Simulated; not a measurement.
Run report: SiO$_{2}$, geometry relaxation (part 1 of 3)

The run: geometry relaxation of SiO$_{2}$ (6 atoms in the cell). Method and program: DFT LDA, scalar-relativistic, plane waves, PAW, no spin polarisation.

The structure derives from an entry of the Crystallography Open Database. It belongs to a series of runs on one base structure; here: relaxed at 2 GPa.

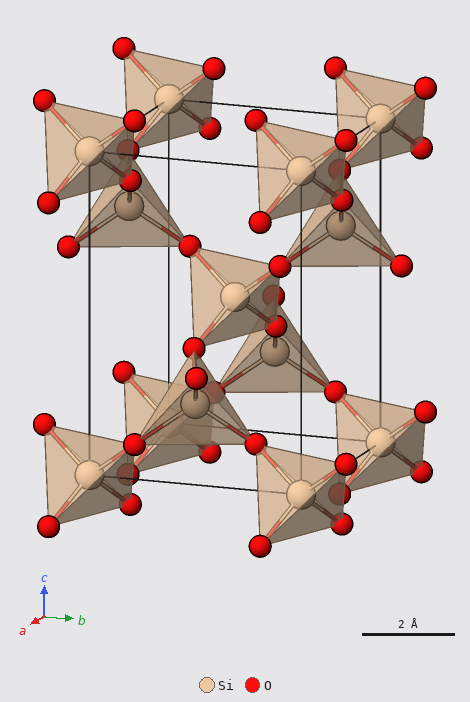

Figure 1. The structure as given in the input (polyhedral view of the cell 2 times as large as that of the calculation, set on its symmetry axes, seen slightly off an axis; polyhedra are completed across the faces of the cell). An atom can appear more than once, as a periodic image.

**Input**
```yaml
crystal:
  lattice:
    - [-2.4632701539, 2.4632701539, 3.6420760832]
    - [2.4632701539, -2.4632701539, 3.6420760832]
    - [2.4632701539, 2.4632701539, -3.6420760832]
  atoms:
    - { symbol: Si, position: [0.0, 0.0, 0.0] }
    - { symbol: Si, position: [0.75, 0.25, 0.5] }
    - { symbol: O, position: [0.9741962401, 0.625, 0.8491962401] }
    - { symbol: O, position: [0.375, 0.2241962401, 0.3491962401] }
    - { symbol: O, position: [0.7758037599, 0.125, 0.1508037599] }
    - { symbol: O, position: [0.875, 0.0258037599, 0.6508037599] }
basis:
  ecutwfc: 420
kpoints:
  mp_grid: { grid: [8, 8, 8] }
hamiltonian:
  xc: lda
scf:
  occupations: { method: fixed }
output:
  forces: true
  stress: true
  eigenvalues: true
relax:
  adjacent_minimum: "off"
  f_tol: 0.001
  max_steps: 60
  cell: { stress_tol: 0.02, p_target: 2.0 }
```

Machine: 2 threads of Arm Neoverse V2, 24 GiB of memory available, shared host.

Launched with:
```bash
dft run input.yaml --threads 2 --pin off --max-ram 6144MiB --backend cpu --events-out ev --progress --plain --runs-dir out
```

**The program's output**
```
Engine: dft, aarch64-unknown-linux-gnu
Pseudopotentials: kind: paw
Pseudopotential: Si, paw, valence charge 4, recommended cutoff 420 eV (normal), Si.paw
Pseudopotential: O, paw, valence charge 6, recommended cutoff 420 eV (normal), O.paw
Functional definition: SPW92
  exchange = slater_x
  correlation = pw_c
Crystal: 6 atoms, lattice volume = 88.396 Å³
Basis set: ecut = 420 eV, 1737 PW (Γ)
Bands: 22, of which v1, the nominal top of the filled ones, is band 16 counted from 1 (15 counted from 0)
Symmetry: 8 space group operations
Space group: I-42d (ITA 122), of the structure as read, at distance tolerance 4.5e-5 Å
k-points: 59 of 512 (time reversal used)
Non-local potential: Si, projectors of the file, l = 0: 2, l = 1: 2, l = 2: 2
Non-local potential: O, projectors of the file, l = 0: 2, l = 1: 2, l = 2: 1
PAW form: soft (Blöchl's): semilocal exchange-correlation on the pseudo side does not see the compensation charge
PAW frozen core: Si, regenerated for the run's functional, and the local potential with it (the file was generated under x = pbe(κ = 0.804, μ = 0.2195149727645171), c = pbe(β = 0.06672455060314922))
PAW frozen core: O, regenerated for the run's functional, and the local potential with it (the file was generated under x = pbe(κ = 0.804, μ = 0.2195149727645171), c = pbe(β = 0.06672455060314922))
PAW one-centre angular grid: Si, 110 points (default); XC on 64 Gauss nodes
PAW one-centre angular grid: O, 110 points (default); XC on 64 Gauss nodes
Initial density: superposition of atomic densities (neutral atoms: chi_scale 0, normalization atom), corrected by the library's trained network
Initial wavefunctions: pseudopotential atomic-orbital guess
Functional: x = slater, c = lda
SCF iter   1: F=—  HF=-3445.405145 eV  |F-HF|=—  |Δ(HF+E_count)|=         —  Δρ=1.17e-2  dr2=1.08e-1  ethr=1.77e-3  ⟨swp⟩=5.0  Hψ=6597  notcnv=0  defer=215
preconditioner: auto → none  [insulator: Δε(μ)=5.609 eV  Ē_g=16.356 eV  n_scr=14 (ndim 8)  ℏωp=22.3 eV  f_vac=0.247  ε∞_Penn≈2.9]
SCF iter   2: F=—  HF=-3445.378711 eV  |F-HF|=—  |Δ(HF+E_count)|=   2.64e-2  Δρ=5.78e-3  dr2=1.40e-2  ethr=3.39e-4  ⟨swp⟩=2.1  Hψ=2584  notcnv=0  defer=228
SCF iter   3: F=—  HF=-3445.373894 eV  |F-HF|=—  |Δ(HF+E_count)|=   4.82e-3  Δρ=1.38e-3  dr2=6.04e-4  ethr=4.38e-5  ⟨swp⟩=2.0  Hψ=2026  notcnv=0  defer=236
SCF iter   4: F=—  HF=-3445.373661 eV  |F-HF|=—  |Δ(HF+E_count)|=   2.34e-4  Δρ=1.21e-4  dr2=1.07e-5  ethr=1.89e-6  ⟨swp⟩=3.0  Hψ=2248  notcnv=0  defer=236
SCF iter   5: F=—  HF=-3445.373660 eV  |F-HF|=—  |Δ(HF+E_count)|=   8.20e-7  Δρ=2.18e-5  dr2=1.81e-7  ethr=3.35e-8  ⟨swp⟩=2.6  Hψ=2194  notcnv=0  defer=108
SCF iter   6: F=-3445.373660 eV  HF=-3445.373660 eV  |F-HF|=2.77e-9  |Δ(HF+E_count)|=   1.48e-8  Δρ=2.15e-6  dr2=3.58e-9  ethr=3.13e-10  ⟨swp⟩=12.3  Hψ=7483  notcnv=0
SCF 1 converged in 6 iterations: F = -3445.373660 eV  dr2 = 3.58e-9
  greatest PAW one-centre occupation: 0.858 electrons in one spin orbital (limit 2), on the O atom at site 5 (counted from 0), in its partial waves of l = 0
relax step   1: F+E_penalty+E_count = -3445.37365999 eV  Δ(F+E_penalty+E_count) = +0.000e0 eV  max|allowed force component| = 5.806e-4 eV/Å  Δτ_max = 0.0000 Å  P = -0.001 GPa  Ω = 88.396 Å³  (6 SCF iters, dr2 threshold 1.00e-7 eV, accepted)
Crystal: 6 atoms, lattice volume = 87.602 Å³
Basis set: ecut = 420 eV, 1721 PW (Γ)
Initial density: handed on by an earlier stage of this run
Initial wavefunctions: those handed on with the density
iter 1 solved again at ethr=7.42e-6 eV; its pass at ethr=3.10e-3 eV (dr2=2.38e-3 eV) is discarded
SCF iter   1: F=—  HF=-3445.376142 eV  |F-HF|=—  |Δ(HF+E_count)|=         —  Δρ=1.64e-3  dr2=2.02e-3  ethr=7.42e-6  ⟨swp⟩=3.0  Hψ=5939  notcnv=0  defer=234
preconditioner: auto → none  [insulator: Δε(μ)=5.822 eV  Ē_g=16.542 eV  n_scr=14 (ndim 8)  ℏωp=22.4 eV  f_vac=0.232  ε∞_Penn≈2.8]
SCF iter   2: F=—  HF=-3445.375564 eV  |F-HF|=—  |Δ(HF+E_count)|=   5.78e-4  Δρ=8.58e-4  dr2=2.87e-4  ethr=6.31e-6  ⟨swp⟩=2.0  Hψ=2202  notcnv=0  defer=236
SCF iter   3: F=—  HF=-3445.375476 eV  |F-HF|=—  |Δ(HF+E_count)|=   8.83e-5  Δρ=2.96e-4  dr2=3.74e-5  ethr=8.97e-7  ⟨swp⟩=2.0  Hψ=1940  notcnv=0  defer=229
SCF iter   4: F=—  HF=-3445.375466 eV  |F-HF|=—  |Δ(HF+E_count)|=   1.04e-5  Δρ=6.41e-5  dr2=1.62e-6  ethr=1.17e-7  ⟨swp⟩=2.0  Hψ=2092  notcnv=0  defer=230
SCF iter   5: F=-3445.375465 eV  HF=-3445.375465 eV  |F-HF|=3.25e-9  |Δ(HF+E_count)|=   3.06e-7  Δρ=7.02e-6  dr2=1.85e-8  ethr=1.87e-9  ⟨swp⟩=10.2  Hψ=7711  notcnv=0
SCF 2 converged in 5 iterations: F = -3445.375465 eV  dr2 = 1.85e-8
relax step   2: F+E_penalty+E_count = -3445.37546533 eV  Δ(F+E_penalty+E_count) = -1.805e-3 eV  max|allowed force component| = 6.117e-2 eV/Å  Δτ_max = 0.0067 Å  P = +1.032 GPa  Ω = 87.602 Å³  energy of the carried Pulay correction = +3.569e-3 eV  (5 SCF iters, dr2 threshold 6.00e-7 eV, accepted)
Crystal: 6 atoms, lattice volume = 85.747 Å³
Basis set: ecut = 420 eV, 1697 PW (Γ)
iter 1 solved again at ethr=3.35e-5 eV; its pass at ethr=3.10e-3 eV (dr2=1.07e-2 eV) is discarded
SCF iter   1: F=—  HF=-3445.375587 eV  |F-HF|=—  |Δ(HF+E_count)|=         —  Δρ=4.03e-3  dr2=1.11e-2  ethr=3.35e-5  ⟨swp⟩=2.0  Hψ=6297  notcnv=0  defer=236
preconditioner: auto → none  [insulator: Δε(μ)=5.924 eV  Ē_g=16.654 eV  n_scr=14 (ndim 8)  ℏωp=22.7 eV  f_vac=0.218  ε∞_Penn≈2.9]
SCF iter   2: F=—  HF=-3445.372408 eV  |F-HF|=—  |Δ(HF+E_count)|=   3.18e-3  Δρ=2.11e-3  dr2=1.55e-3  ethr=3.35e-5  ⟨swp⟩=2.0  Hψ=2033  notcnv=0  defer=236
SCF iter   3: F=—  HF=-3445.371981 eV  |F-HF|=—  |Δ(HF+E_count)|=   4.28e-4  Δρ=7.85e-4  dr2=2.53e-4  ethr=4.84e-6  ⟨swp⟩=2.0  Hψ=2081  notcnv=0  defer=236
SCF iter   4: F=—  HF=-3445.371932 eV  |F-HF|=—  |Δ(HF+E_count)|=   4.82e-5  Δρ=3.21e-4  dr2=4.62e-5  ethr=7.91e-7  ⟨swp⟩=1.0  Hψ=1195  notcnv=0  defer=111
SCF iter   5: F=—  HF=-3445.371921 eV  |F-HF|=—  |Δ(HF+E_count)|=   1.08e-5  Δρ=6.64e-5  dr2=1.80e-6  ethr=1.44e-7  ⟨swp⟩=2.0  Hψ=2130  notcnv=0  defer=113
SCF iter   6: F=-3445.371921 eV  HF=-3445.371921 eV  |F-HF|=1.39e-8  |Δ(HF+E_count)|=   3.08e-7  Δρ=8.56e-6  dr2=3.45e-8  ethr=1.87e-9  ⟨swp⟩=11.3  Hψ=7784  notcnv=0
SCF 3 converged in 6 iterations: F = -3445.371921 eV  dr2 = 3.45e-8
  greatest PAW one-centre occupation: 0.859 electrons in one spin orbital (limit 2), on the O atom at site 5 (counted from 0), in its partial waves of l = 0
relax step   3: F+E_penalty+E_count = -3445.37192116 eV  Δ(F+E_penalty+E_count) = +3.544e-3 eV  max|allowed force component| = 1.592e-1 eV/Å  Δτ_max = 0.0243 Å  P = +2.802 GPa  Ω = 85.747 Å³  energy of the carried Pulay correction = +1.203e-2 eV  (6 SCF iters, dr2 threshold 6.00e-7 eV, accepted)
Crystal: 6 atoms, lattice volume = 84.307 Å³
Basis set: ecut = 420 eV, 1625 PW (Γ)
iter 1 solved again at ethr=2.76e-5 eV; its pass at ethr=3.10e-3 eV (dr2=8.82e-3 eV) is discarded
SCF iter   1: F=—  HF=-3445.372340 eV  |F-HF|=—  |Δ(HF+E_count)|=         —  Δρ=3.85e-3  dr2=9.10e-3  ethr=2.76e-5  ⟨swp⟩=2.0  Hψ=6280  notcnv=0  defer=234
preconditioner: auto → none  [insulator: Δε(μ)=5.968 eV  Ē_g=16.673 eV  n_scr=14 (ndim 8)  ℏωp=22.9 eV  f_vac=0.209  ε∞_Penn≈2.9]
SCF iter   2: F=—  HF=-3445.369379 eV  |F-HF|=—  |Δ(HF+E_count)|=   2.96e-3  Δρ=1.87e-3  dr2=1.14e-3  ethr=2.76e-5  ⟨swp⟩=2.0  Hψ=2018  notcnv=0  defer=236
SCF iter   3: F=—  HF=-3445.369108 eV  |F-HF|=—  |Δ(HF+E_count)|=   2.72e-4  Δρ=7.11e-4  dr2=2.32e-4  ethr=3.55e-6  ⟨swp⟩=2.0  Hψ=2075  notcnv=0  defer=236
SCF iter   4: F=—  HF=-3445.369053 eV  |F-HF|=—  |Δ(HF+E_count)|=   5.47e-5  Δρ=1.74e-4  dr2=6.15e-6  ethr=7.25e-7  ⟨swp⟩=2.1  Hψ=1822  notcnv=0  defer=120
SCF iter   5: F=-3445.369053 eV  HF=-3445.369053 eV  |F-HF|=8.58e-10  |Δ(HF+E_count)|=   3.50e-8  Δρ=1.49e-5  dr2=4.89e-8  ethr=1.87e-9  ⟨swp⟩=12.0  Hψ=8197  notcnv=0
SCF 4 converged in 5 iterations: F = -3445.369053 eV  dr2 = 4.89e-8
  greatest PAW one-centre occupation: 0.859 electrons in one spin orbital (limit 2), on the O atom at site 4 (counted from 0), in its partial waves of l = 0
relax step   4: F+E_penalty+E_count = -3445.36905287 eV  Δ(F+E_penalty+E_count) = +2.868e-3 eV  max|allowed force component| = 1.657e-1 eV/Å  Δτ_max = 0.0288 Å  P = +3.272 GPa  Ω = 84.307 Å³  energy of the carried Pulay correction = +1.872e-2 eV  (5 SCF iters, dr2 threshold 6.00e-7 eV, accepted)
Crystal: 6 atoms, lattice volume = 81.678 Å³
Basis set: ecut = 420 eV, 1565 PW (Γ)
iter 1 solved again at ethr=1.30e-4 eV; its pass at ethr=3.10e-3 eV (dr2=4.15e-2 eV) is discarded
SCF iter   1: F=—  HF=-3445.375492 eV  |F-HF|=—  |Δ(HF+E_count)|=         —  Δρ=8.58e-3  dr2=4.21e-2  ethr=1.30e-4  ⟨swp⟩=1.3  Hψ=6687  notcnv=0  defer=196
preconditioner: auto → none  [insulator: Δε(μ)=6.073 eV  Ē_g=16.671 eV  n_scr=14 (ndim 8)  ℏωp=23.2 eV  f_vac=0.182  ε∞_Penn≈2.9]
SCF iter   2: F=—  HF=-3445.360548 eV  |F-HF|=—  |Δ(HF+E_count)|=   1.49e-2  Δρ=3.88e-3  dr2=4.59e-3  ethr=1.30e-4  ⟨swp⟩=2.0  Hψ=2017  notcnv=0  defer=236
SCF iter   3: F=—  HF=-3445.359555 eV  |F-HF|=—  |Δ(HF+E_count)|=   9.93e-4  Δρ=1.45e-3  dr2=1.04e-3  ethr=1.43e-5  ⟨swp⟩=2.0  Hψ=2035  notcnv=0  defer=236
SCF iter   4: F=—  HF=-3445.359299 eV  |F-HF|=—  |Δ(HF+E_count)|=   2.56e-4  Δρ=4.61e-4  dr2=4.31e-5  ethr=3.24e-6  ⟨swp⟩=2.0  Hψ=2011  notcnv=0  defer=236
SCF iter   5: F=—  HF=-3445.359300 eV  |F-HF|=—  |Δ(HF+E_count)|=   1.18e-6  Δρ=4.51e-5  dr2=3.54e-7  ethr=1.87e-9  ⟨swp⟩=10.8  Hψ=9175  notcnv=0
SCF iter   6: F=-3445.359300 eV  HF=-3445.359300 eV  |F-HF|=6.19e-10  |Δ(HF+E_count)|=   8.36e-8  Δρ=2.88e-6  dr2=1.45e-9  ethr=1.11e-9  ⟨swp⟩=2.0  Hψ=4362  notcnv=0
SCF 5 converged in 6 iterations: F = -3445.359300 eV  dr2 = 1.45e-9
relax step   5: F+E_penalty+E_count = -3445.35930026 eV  Δ(F+E_penalty+E_count) = +9.753e-3 eV  max|allowed force component| = 3.544e-2 eV/Å  Δτ_max = 0.0662 Å  P = +2.586 GPa  Ω = 81.678 Å³  energy of the carried Pulay correction = +3.123e-2 eV  (6 SCF iters, dr2 threshold 6.00e-7 eV, accepted)
Crystal: 6 atoms, lattice volume = 82.220 Å³
Basis set: ecut = 420 eV, 1581 PW (Γ)
iter 1 solved again at ethr=3.29e-6 eV; its pass at ethr=3.10e-3 eV (dr2=1.05e-3 eV) is discarded
SCF iter   1: F=—  HF=-3445.364343 eV  |F-HF|=—  |Δ(HF+E_count)|=         —  Δρ=1.16e-3  dr2=9.06e-4  ethr=3.29e-6  ⟨swp⟩=2.5  Hψ=5891  notcnv=0  defer=234
preconditioner: auto → none  [insulator: Δε(μ)=6.015 eV  Ē_g=16.612 eV  n_scr=14 (ndim 8)  ℏωp=23.2 eV  f_vac=0.190  ε∞_Penn≈2.9]
SCF iter   2: F=—  HF=-3445.364095 eV  |F-HF|=—  |Δ(HF+E_count)|=   2.48e-4  Δρ=6.22e-4  dr2=1.32e-4  ethr=2.83e-6  ⟨swp⟩=2.0  Hψ=2145  notcnv=0  defer=236
SCF iter   3: F=—  HF=-3445.364056 eV  |F-HF|=—  |Δ(HF+E_count)|=   3.87e-5  Δρ=2.27e-4  dr2=1.99e-5  ethr=4.11e-7  ⟨swp⟩=2.0  Hψ=1923  notcnv=0  defer=145
SCF iter   4: F=—  HF=-3445.364052 eV  |F-HF|=—  |Δ(HF+E_count)|=   4.53e-6  Δρ=6.66e-5  dr2=1.76e-6  ethr=6.22e-8  ⟨swp⟩=1.0  Hψ=1192  notcnv=0  defer=148
SCF iter   5: F=-3445.364052 eV  HF=-3445.364052 eV  |F-HF|=3.42e-9  |Δ(HF+E_count)|=   3.18e-7  Δρ=9.43e-6  dr2=2.91e-8  ethr=1.87e-9  ⟨swp⟩=10.0  Hψ=7649  notcnv=0
SCF 6 converged in 5 iterations: F = -3445.364052 eV  dr2 = 2.91e-8
  greatest PAW one-centre occupation: 0.859 electrons in one spin orbital (limit 2), on the O atom at site 2 (counted from 0), in its partial waves of l = 0
relax step   6: F+E_penalty+E_count = -3445.36405156 eV  Δ(F+E_penalty+E_count) = -4.751e-3 eV  max|allowed force component| = 3.702e-3 eV/Å  Δτ_max = 0.0059 Å  P = +1.960 GPa  Ω = 82.220 Å³  energy of the carried Pulay correction = +2.862e-2 eV  (5 SCF iters, dr2 threshold 6.00e-7 eV, accepted)
Crystal: 6 atoms, lattice volume = 82.240 Å³
iter 1 solved again at ethr=2.39e-8 eV; its pass at ethr=3.10e-3 eV (dr2=7.66e-6 eV) is discarded
SCF iter   1: F=—  HF=-3445.364211 eV  |F-HF|=—  |Δ(HF+E_count)|=         —  Δρ=1.27e-4  dr2=8.49e-6  ethr=2.39e-8  ⟨swp⟩=2.0  Hψ=5899  notcnv=0  defer=107
preconditioner: auto → none  [insulator: Δε(μ)=6.026 eV  Ē_g=16.623 eV  n_scr=14 (ndim 8)  ℏωp=23.2 eV  f_vac=0.190  ε∞_Penn≈2.9]
SCF iter   2: F=—  HF=-3445.364208 eV  |F-HF|=—  |Δ(HF+E_count)|=   2.57e-6  Δρ=5.31e-5  dr2=9.50e-7  ethr=2.39e-8  ⟨swp⟩=2.1  Hψ=1772  notcnv=0  defer=106
SCF iter   3: F=—  HF=-3445.364210 eV  |F-HF|=—  |Δ(HF+E_count)|=   1.87e-6  Δρ=1.13e-5  dr2=2.70e-8  ethr=2.97e-9  ⟨swp⟩=2.0  Hψ=1919  notcnv=0  defer=106
SCF iter   4: F=-3445.364210 eV  HF=-3445.364210 eV  |F-HF|=4.03e-9  |Δ(HF+E_count)|=   4.18e-9  Δρ=2.95e-6  dr2=4.76e-9  ethr=2.31e-11  ⟨swp⟩=9.1  Hψ=7518  notcnv=0
SCF 7 converged in 4 iterations: F = -3445.364210 eV  dr2 = 4.76e-9
relax step   7: F+E_penalty+E_count = -3445.36420991 eV  Δ(F+E_penalty+E_count) = -1.583e-4 eV  max|allowed force component| = 1.987e-5 eV/Å  Δτ_max = 0.0009 Å  P = +2.003 GPa  Ω = 82.240 Å³  energy of the carried Pulay correction = +2.853e-2 eV  (4 SCF iters, dr2 threshold 7.41e-9 eV, accepted)
Initial wavefunctions: pseudopotential atomic-orbital guess (no wavefunctions were taken with the density)
iter 1 solved again at ethr=1.83e-7 eV; its pass at ethr=3.10e-3 eV (dr2=5.86e-5 eV) is discarded
```

Time and hardware: the LDA cell relaxation behind this (6 atoms in its input) took 84 s of wall time on 2 threads of Arm Neoverse V2. The machine was shared, so the time is rough. The program was a development build.
